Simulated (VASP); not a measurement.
# Electron bands of LaP

LaP, cubic, space group Fm3̄m (No. 225), a = 6.104 Å. The bands below were taken from a PBEsol calculation by VASP (11 × 11 × 11 k-points). Zero is the Fermi level.

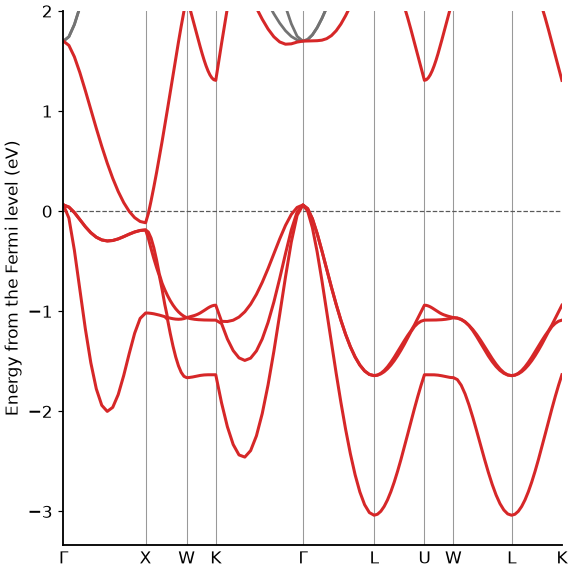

There is no gap: four bands pass through the Fermi level on the path. The bands overlap by only 0.18 eV, and PBEsol tends to make gaps too small, so the real material may have a small gap. The lowest of them runs from −3.04 eV at L to 0.06 eV at Γ. Another, higher up, runs from −1.64 eV at L to 0.06 eV at Γ.

Run time: 26 s on 2 MPI ranks of Intel Xeon 6975P-C (Granite Rapids), shared host (VASP, SCF and bands, PBEsol, LaP, 2 atoms, k-mesh 11×11×11, cutoff 400 eV).
